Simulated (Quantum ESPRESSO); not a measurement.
# Density of states of TlI monolayer

TlI monolayer, a = 5.240 Å and b = 4.570 Å in the plane. An LDA calculation by Quantum ESPRESSO (a plane-wave cutoff of 544 eV and 6 × 6 × 1 k-points). The curves are smoothed (Gaussian, σ = 0.16 eV). Zero is the top of the valence band.

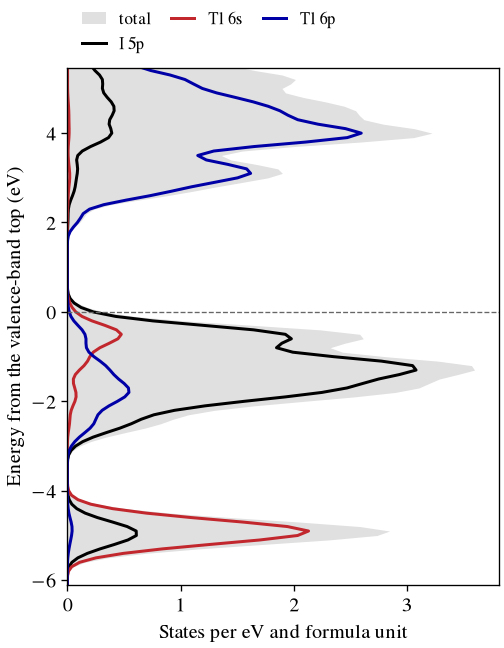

The uppermost 1 eV of the filled states is mostly I 5p (76 %) with Tl 6s (17 %). A gap of 2.1 eV follows; the lowest empty states (up to 1.5 eV above the edge) are mostly Tl 6p (85 %). The tallest filled peak in the plot stands near −1.3 eV and is mainly I 5p (85 %) with Tl 6p (11 %). The filled states in the plot form two groups, 1.4 eV from each other: 6 electrons per formula unit between −2.9 and 0.0 eV (I 5p leads) and 2 electrons per formula unit between −5.5 and −4.3 eV (Tl 6s leads).

LDA as a rule gives too small a gap. Spin–orbit coupling is left out. It splits the 6p states of Tl by over 1 eV, which narrows such gaps, often by several tenths of an eV.

Wall times in the study that this comes from, which may hold more runs than are used here (LDA, TlI, 4 atoms, k-mesh 6×6×1, cutoff 544.2 eV), all on 4 MPI ranks of Intel Xeon Platinum 8488C (Sapphire Rapids), shared host:

| program | run | wall time |
| --- | --- | --- |
| Quantum ESPRESSO's pw.x | SCF | 45 s |
| Quantum ESPRESSO's projwfc.x | projections | 1.9 s |

Each time is that of one step. Some steps read the files of earlier runs, which need not all be listed here.

[This study's Quantum ESPRESSO runs used version 7.5.]
